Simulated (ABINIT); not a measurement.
# Electron bands of CdS

Hawleyite (CdS) in the cubic space group F4̄3m; a = 5.833 Å. The bands below were taken from a PBE calculation by ABINIT (a plane-wave cutoff of 1279 eV). Dots are the computed points. Zero is the top of the valence band.

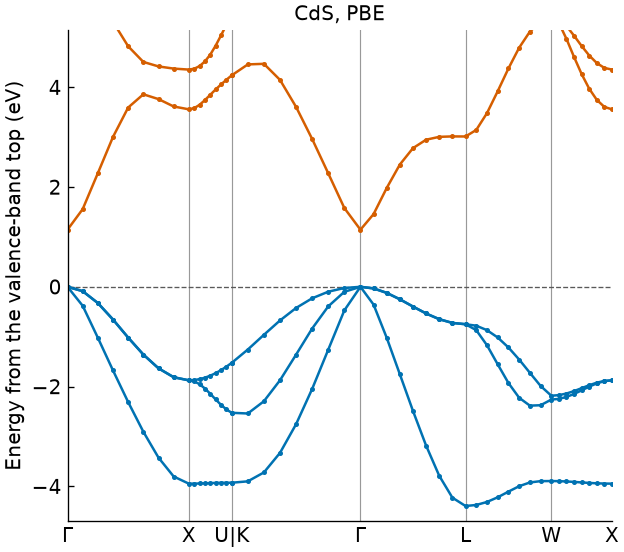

Both band edges lie at Γ on this path. The gap is 1.14 eV and direct on this path, to within 0.01 eV. The uppermost set of filled bands, three in number, spans 4.4 eV on these lines. Gaps from PBE tend to fall short of measured ones, often by a third or more. The run leaves out spin–orbit coupling, which splits some of these bands by up to a few tenths of an eV.

| point | highest filled (eV) | lowest empty (eV) | difference (eV) |
| --- | --- | --- | --- |
| Γ | 0.00 | 1.14 | 1.14 |
| X | −1.88 | 3.56 | 5.43 |
| U | −1.52 | 4.24 | 5.76 |
| K | −1.52 | 4.24 | 5.76 |
| L | −0.75 | 3.01 | 3.76 |
| W | −2.18 | 5.42 | 7.61 |

Some of these levels lie outside the frame of the plot.

Measured cost of this study's runs, whether or not they are used above (ABINIT, PBE, CdS, 2 atoms, cutoff 47 Ha), all on 4 MPI ranks of Arm Neoverse V2, shared host:

| run | k-mesh | wall time |
| --- | --- | --- |
| SCF | 6×6×6 | 17 s |
| bands | – | 24 s |

Each time is that of one step. Some steps read the files of earlier runs, which need not all be listed here.
